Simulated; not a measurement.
**TiSnSi₄: single-point calculation**

System: TiSnSi₄ (P2/c, 12 atoms in the cell).
Method: DFT, RPBE, plane waves, PAW, no spin polarisation.

The structure derives from an entry of the Crystallography Open Database. Figures and captions count atoms from 1; the log counts them from 0 in places.

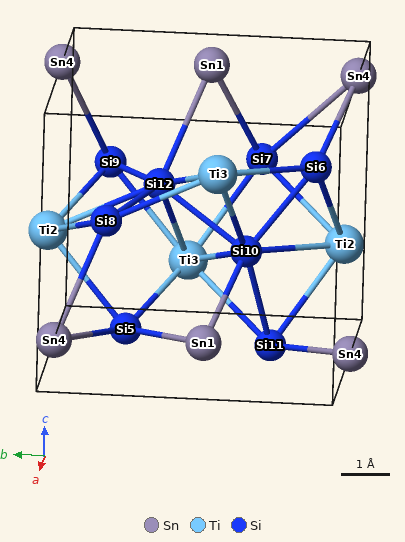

The structure (ball-and-stick view of the cell of the calculation, seen at an oblique angle; atoms are numbered from 1 in the order of the input). An atom can appear more than once, as a periodic image.

### Input
```yaml
crystal:
  lattice:
    - [4.952689328, 0.0, 0.0]
    - [0.0, -4.4148826493, 4.5409489333]
    - [0.0, -4.4303807867, -4.558321346]
  atoms:
    - { symbol: Sn, position: [0.3521514122, 0.5, 0.0] }
    - { symbol: Ti, position: [0.7415105784, 0.0, 0.5] }
    - { symbol: Ti, position: [0.0084894216, 0.5, 0.5] }
    - { symbol: Sn, position: [0.3978485878, 1.0, 0.0] }
    - { symbol: Si, position: [0.8178116285, 0.7215060587, 0.1840144995] }
    - { symbol: Si, position: [0.2363457157, 0.1493509568, 0.6138413098] }
    - { symbol: Si, position: [0.8178116285, 0.2784939413, 0.8159855005] }
    - { symbol: Si, position: [0.2363457157, 0.8506490432, 0.3861586902] }
    - { symbol: Si, position: [0.9321883715, 0.7784939413, 0.8159855005] }
    - { symbol: Si, position: [0.5136542843, 0.3506490432, 0.3861586902] }
    - { symbol: Si, position: [-0.0678116285, 0.2215060587, 0.1840144995] }
    - { symbol: Si, position: [0.5136542843, 0.6493509568, 0.6138413098] }
kpoints:
  mp_grid: { grid: [6, 6, 6] }
hamiltonian:
  xc: rpbe
scf:
  occupations: { method: fermi_dirac, width: 0.01 }
output:
  forces: true
  eigenvalues: true
  stress: true
```

Run on 2 threads of Arm Neoverse V1, 24 GiB of memory available, shared host.

Launched with:
```bash
dft run input.yaml --threads 2 --pin off --max-ram 5120MiB --backend cpu --events-out ev --progress --plain --runs-dir out
```

### What the program printed
```
Engine: dft, aarch64-unknown-linux-gnu
Pseudopotentials: kind: paw
Pseudopotential: Sn, paw, valence charge 14, recommended cutoff 420 eV (normal), Sn.paw
Pseudopotential: Ti, paw, valence charge 12, recommended cutoff 420 eV (normal), Ti.paw
Pseudopotential: Si, paw, valence charge 4, recommended cutoff 420 eV (normal), Si.paw
Functional definition: RPBE
  parameter kappa = 0.804
  parameter beta = 0.06672455060314922
  exchange = rpbe_x(kappa = kappa, mu = beta*pi^2/3)
  correlation = pbe_c(beta = beta)
Crystal: 12 atoms, lattice volume = 199.309 Å³
Basis set: ecut = 420 eV, 3905 PW (Γ), exchange–correlation on 72×90×90 points (8 copies of the dense FFT grid, shifted against one another)
Bands: 54, of which v1, the nominal top of the filled ones, is band 42 counted from 1 (41 counted from 0)
Symmetry: 4 space group operations
Space group: P2/c (ITA 13), of the structure as read, at distance tolerance 5.8e-5 Å
k-points: 80 of 216
Non-local potential: Sn, projectors of the file, l = 0: 2, l = 1: 2, l = 2: 2, l = 3: 2
Non-local potential: Ti, projectors of the file, l = 0: 3, l = 1: 2, l = 2: 3, l = 3: 1
Non-local potential: Si, projectors of the file, l = 0: 2, l = 1: 2, l = 2: 2
PAW form: soft (Blöchl's): semilocal exchange-correlation on the pseudo side does not see the compensation charge
PAW frozen core: Sn, regenerated for the run's functional, and the local potential with it (the file was generated under x = pbe(κ = 0.804, μ = 0.2195149727645171), c = pbe(β = 0.06672455060314922))
PAW frozen core: Ti, regenerated for the run's functional, and the local potential with it (the file was generated under x = pbe(κ = 0.804, μ = 0.2195149727645171), c = pbe(β = 0.06672455060314922))
PAW frozen core: Si, regenerated for the run's functional, and the local potential with it (the file was generated under x = pbe(κ = 0.804, μ = 0.2195149727645171), c = pbe(β = 0.06672455060314922))
PAW one-centre angular grid: Sn, 590 points (default); XC on 64 Gauss nodes
PAW one-centre angular grid: Ti, 590 points (default); XC on 64 Gauss nodes
PAW one-centre angular grid: Si, 110 points (default); XC on 64 Gauss nodes
Initial density: superposition of atomic densities (neutral atoms: chi_scale 0, normalization atom), corrected by the library's trained network
Initial wavefunctions: pseudopotential atomic-orbital guess
Functional: x = rpbe, c = pbe(β = 0.06672455060314922)
SCF iter   1: F=—  HF=-22183.292349 eV  |F-HF|=—  |Δ(HF+E_count)|=         —  Δρ=4.12e-3  dr2=4.71e-2  ethr=1.77e-3  ⟨swp⟩=6.6  Hψ=19590  notcnv=0  defer=18
preconditioner: auto → Kerker (q_TF=auto, 2.362 Å⁻¹)  [metal: Δε(μ)=0.002 eV  Ē_g=6.622 eV  σ=0.010 eV  W_gap=0.05  n_scr=46 (ndim 8)  ℏωp=18.2 eV  f_vac=0.000  D(μ)=6.14/eV (n_scr^D=46)]
SCF iter   2: F=—  HF=-22183.288398 eV  |F-HF|=—  |Δ(HF+E_count)|=   3.95e-3  Δρ=2.34e-3  dr2=1.56e-2  ethr=5.61e-5  ⟨swp⟩=2.6  Hψ=6028  notcnv=0  defer=408
SCF iter   3: F=—  HF=-22183.286608 eV  |F-HF|=—  |Δ(HF+E_count)|=   1.79e-3  Δρ=4.55e-4  dr2=5.10e-4  ethr=1.86e-5  ⟨swp⟩=2.1  Hψ=5397  notcnv=0  defer=408
SCF iter   4: F=—  HF=-22183.286475 eV  |F-HF|=—  |Δ(HF+E_count)|=   1.33e-4  Δρ=1.02e-4  dr2=2.32e-5  ethr=6.08e-7  ⟨swp⟩=2.0  Hψ=6747  notcnv=0  defer=408
SCF iter   5: F=—  HF=-22183.286599 eV  |F-HF|=—  |Δ(HF+E_count)|=   1.24e-4  Δρ=2.24e-5  dr2=1.15e-6  ethr=2.76e-8  ⟨swp⟩=2.1  Hψ=5701  notcnv=0  defer=408
SCF iter   6: F=-22183.286599 eV  HF=-22183.286599 eV  |F-HF|=1.19e-8  |Δ(HF+E_count)|=   1.05e-7  Δρ=5.87e-6  dr2=7.91e-8  ethr=1.19e-10  ⟨swp⟩=11.6  Hψ=21601  notcnv=0
SCF 1 converged in 6 iterations: F = -22183.286599 eV  dr2 = 7.91e-8
  greatest PAW one-centre occupation: 0.999 electrons in one spin orbital (limit 2), on the Ti atom at site 2 (counted from 0), in its partial waves of l = 0
```

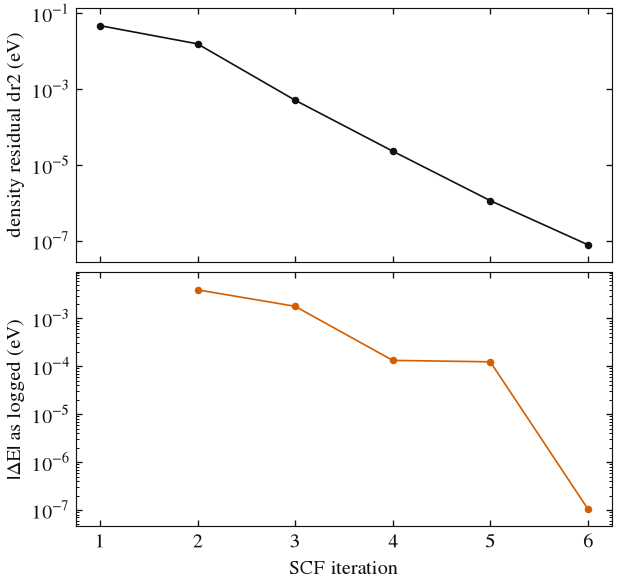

Convergence of the self-consistent field: density residual dr2 and size of the energy change against the SCF iteration. The residual falls at every step.

```
SCF converged after 6 iterations
Free energy (F): -22183.286599 eV
Harris-Foulkes:  -22183.286599 eV  (|F-HF|=1.19e-8)
Internal energy: -22183.284354 eV  (E = F + TS)
E sigma→0 (E₀):  -22183.285476 eV
Entropy (-TS):   -0.002245 eV (-0.187 meV/atom)
Fermi energy:    11.653961 eV
--- Per-component energies (eV) ---
  E_band       = -318.571402
  E_kinetic    = 1251.961314
  E_local      = -4106.992869  (includes V_loc(G=0)·N_el)
  E_nonlocal   = 149.290328
  E_hartree    = 2136.917004
  E_xc         = -1412.141508
  E_vxc        = -819.218157  (∫ρ·V_xc dr)
  E_paw        = -14516.285704  (= ΣΔE_a)
  E_vpaw       = -1067.454950  (= ΣTr[D̂ρ^β])
  E_aug_tail   = 0.000302  (compensation charges beyond the density's cutoff)
  E_ewald      = -5685.789369
  E_core_change = -0.243850  (= ΣΔE_core)
  E_smearing   = -0.002245  (= −TS)
  E_closure    = -0.000000  (closes the sum)
  Σ components = -22183.286599   (vs F -22183.286599, Δ=0.00e0)
--- Forces (eV/Å), atoms counted from 1 ---
  atom   1  Sn    -0.03262539    -0.00000000    -0.00000000
  atom   2  Ti    -0.00826722     0.00000000    -0.00000000
  atom   3  Ti     0.00826722     0.00000000     0.00000000
  atom   4  Sn     0.03262539     0.00000000     0.00000000
  atom   5  Si     0.01963748     0.06688260     0.06863274
  atom   6  Si     0.01829429    -0.02251507    -0.02730652
  atom   7  Si     0.01963748    -0.06688260    -0.06863274
  atom   8  Si     0.01829429     0.02251507     0.02730652
  atom   9  Si    -0.01963748    -0.06688260    -0.06863274
  atom  10  Si    -0.01829429     0.02251507     0.02730652
  atom  11  Si    -0.01963748     0.06688260     0.06863274
  atom  12  Si    -0.01829429    -0.02251507    -0.02730652
  max |Σ_I F_I| component: 1.73e-17 eV/Å
--- Stress (GPa, compression-positive) ---
        5.224293       0.000000      -0.000000
        0.000000       5.089613      -0.235934
       -0.000000      -0.235934       5.388038
  P = ⅓ Tr σ = 5.2340 GPa (52.340 kbar)
--- Band table (eV; the first three rows and the last of 80) ---
  k-point 0: bands = ["-45.3302", "-45.3244", "-21.6128", "-21.6073", "-21.6037", "-21.5757", "-21.5458", "-21.5113", "-10.0730", "-9.9999", "-9.9897", "-9.9440", "-9.9361", "-9.9272", "-9.9236", "-9.9065", "-9.8872", "-9.8265", "-1.2923", "1.8772", "1.8813", "2.3609", "2.5132", "4.5018", "4.6776", "4.8215", "5.1740", "6.5218", "6.5891", "7.5222", "7.6072", "7.6499", "7.8841", "8.7244", "8.9424", "9.1468", "9.9701", "10.0440", "10.2014", "10.8380", "11.1040", "11.1174", "11.2215", "11.5532", "11.9772", "12.4879", "13.0073", "13.0279", "13.2070", "13.7619", "13.7650", "13.8984", "14.3495", "14.7566"]
  k-point 1: bands = ["-45.3302", "-45.3244", "-21.6128", "-21.6073", "-21.6037", "-21.5758", "-21.5458", "-21.5113", "-10.0730", "-9.9999", "-9.9897", "-9.9439", "-9.9361", "-9.9272", "-9.9236", "-9.9065", "-9.8872", "-9.8264", "-1.1909", "1.1417", "1.9542", "2.4386", "3.3042", "3.9745", "4.6429", "4.8107", "5.7274", "6.0029", "6.8851", "7.4922", "7.5718", "7.5819", "8.5231", "8.6986", "8.9952", "8.9999", "9.6111", "9.8386", "10.4287", "10.6487", "10.8780", "10.9267", "11.5813", "11.6612", "12.2523", "12.4747", "12.7646", "13.1305", "13.2864", "13.6081", "13.7506", "14.1763", "14.4190", "14.4606"]
  k-point 2: bands = ["-45.3302", "-45.3244", "-21.6128", "-21.6073", "-21.6037", "-21.5758", "-21.5458", "-21.5114", "-10.0729", "-9.9999", "-9.9898", "-9.9436", "-9.9362", "-9.9271", "-9.9237", "-9.9065", "-9.8872", "-9.8263", "-0.8885", "0.2988", "2.1552", "2.6372", "3.3602", "4.1583", "4.1742", "5.1479", "5.9808", "6.3724", "6.4641", "7.2512", "7.6468", "8.3594", "8.3915", "8.7716", "8.9318", "9.1418", "9.3191", "9.3436", "10.1236", "10.6324", "10.7751", "11.5082", "11.7018", "11.7751", "11.9343", "12.6611", "12.7644", "13.2549", "13.5109", "13.6730", "13.9389", "14.0129", "14.4468", "14.5583"]
  k-point 79: bands = ["-45.3272", "-45.3272", "-21.6185", "-21.6185", "-21.5772", "-21.5772", "-21.5346", "-21.5346", "-9.9753", "-9.9753", "-9.9471", "-9.9471", "-9.9323", "-9.9323", "-9.9301", "-9.9301", "-9.9221", "-9.9221", "1.1734", "1.1734", "1.7743", "1.7743", "2.2618", "2.2618", "2.9567", "2.9567", "7.6282", "7.6282", "7.9810", "7.9810", "8.5144", "8.5144", "8.8261", "8.8261", "9.1875", "9.1875", "9.3316", "9.3316", "9.6372", "9.6372", "10.3304", "10.3304", "12.3980", "12.3980", "12.4207", "12.4207", "12.7683", "12.7683", "13.8036", "13.8036", "14.0934", "14.0934", "14.6206", "14.6206"]
```

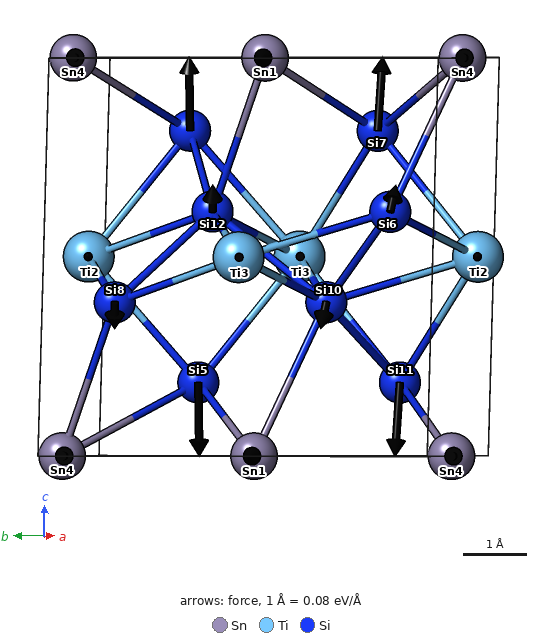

Forces on the atoms as black arrows (ball-and-stick view of the cell of the calculation, seen at an oblique angle; atoms are numbered from 1 in the order of the input). The largest act on Si5, Si7, Si9, Si11 (0.10 eV/Å); Si6, Si8, Si10, Si12 (0.04 eV/Å); Sn1, Sn4 (0.03 eV/Å). The geometry is not a stationary point of this energy.

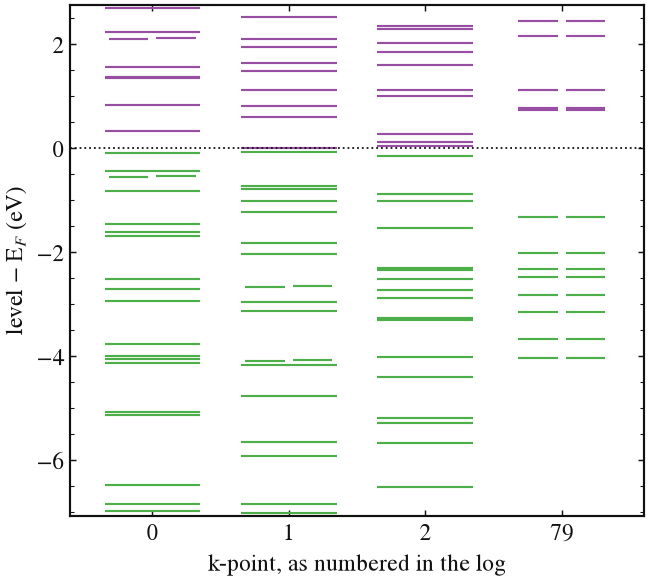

Kohn–Sham levels near the Fermi level (dotted) at the few k-points that the log prints; levels within 0.02 eV of each other stand side by side. The system is metallic on the full mesh.

### Summary

| quantity | value |
| --- | --- |
| outcome | converged |
| space group (tolerance 0.01 Å) | P2/c (13) |
| electrons treated | 84 |
| free energy | −22183.2866 eV |
| Fermi energy | 11.654 eV |
| gap on the k-point mesh | none (metallic) |
| pressure | 5.23 GPa |
| largest force (length of the vector) | 0.098 eV/Å |
| wall time | 32 s (CPU time 63 s) |
| peak memory | 0.9 GiB |

### Notes

Settings chosen away from the usual ones: hamiltonian.xc set to rpbe (from pbesol); scf.occupations.method set to fermi_dirac (from gaussian); scf.occupations.width set to 0.01 (from 0.1); basis.ecutwfc removed. The cell is under a pressure of 5.2 GPa at this level, so it is not at its equilibrium volume.
